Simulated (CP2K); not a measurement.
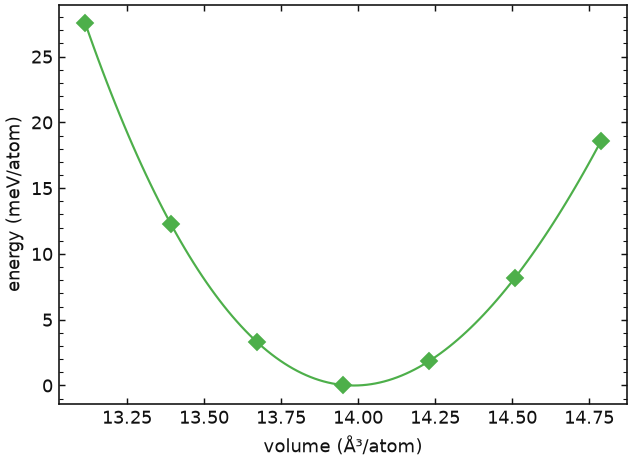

The plot gives the computed energy against volume.

Method: DFT in Gaussian orbitals with a plane-wave density, no spin polarisation; energies at scaled volumes of the given cell, shape and fractions fixed, counted from the fit's minimum, third-order Birch-Murnaghan fit (CP2K 2026.2). Level: PBEsol.

### For which of these solids was it computed?
A. Sn₂Ir, Fm-3m (No. 225)
B. BiO₂, Fm-3m (No. 225)
C. Ta, P6_3/mmc (No. 194)

B, BiO₂: energy from 0.04 meV/atom to 27.58 meV/atom, V0 13.99 Å³/atom, B0 144 GPa. The others give: Ta, energy from 0.14 meV/atom to 98.72 meV/atom, V0 18.13 Å³/atom, B0 203 GPa; Sn₂Ir, energy from 0 meV/atom to 103 meV/atom, V0 22.21 Å³/atom, B0 112 GPa.

For BiO₂, limits of the calculation: spin-orbit coupling left out, heavy elements.

For Ta, limits of the calculation: shape and atomic fractions are frozen while scaling, which makes layered, chain and framework solids too stiff.

Run times: 3 timed runs behind this (PBEsol equation of state; inputs of 2 to 3 atoms) needed 5.1 to 19 min of wall time each, on one thread of various AMD EPYC and Intel Xeon processors. The hosts were shared with other jobs.
